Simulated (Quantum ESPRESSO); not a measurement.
# Infrared lines of Li₃ClO

Li₃ClO in the cubic space group Pm3̄m, a = 3.769 Å. Zone-centre modes computed with LDA in Quantum ESPRESSO, at the computed lattice constants. Each line is drawn with a width of 8 cm⁻¹, chosen for the plot; the lines are those of transverse modes, and the longitudinal ones of polar modes lie higher.

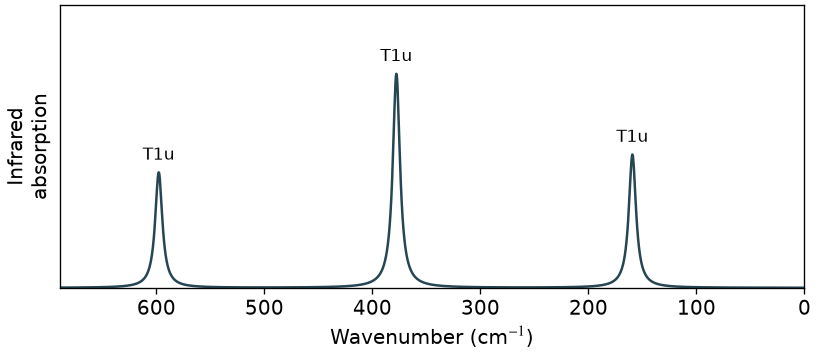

Of the 15 modes at the zone centre three are acoustic. The other 12 lie at four frequencies. In the infrared spectrum the T1u mode at 377.8 cm⁻¹ is the strongest.

```
frequency (cm⁻¹)  modes  symmetry  infrared (strongest = 100)
           159.3      3       T1u                          62
           225.2      3       T2u                           0
           377.8      3       T1u                         100
           597.8      3       T1u                          54
```

Wall times in the study that this comes from, which may hold more runs than are used here (LDA, Li3ClO, 5 atoms, k-mesh 8×8×8, cutoff 92 Ry), on shared hosts:

| program | run | hardware | wall time |
| --- | --- | --- | --- |
| Quantum ESPRESSO's pw.x | SCF | 4 MPI ranks of Arm Neoverse V1 | 16 s |
| Quantum ESPRESSO's ph.x | phonons by linear response | 4 MPI ranks of Arm Neoverse V1 | 8 min |
| Quantum ESPRESSO's dynmat.x | zone-centre modes, IR and Raman | 1 thread of Arm Neoverse V1 | 0.45 s |

Each time is that of one step. Some steps read the files of earlier runs, which need not all be listed here.

[This study's Quantum ESPRESSO runs used version 7.5.]
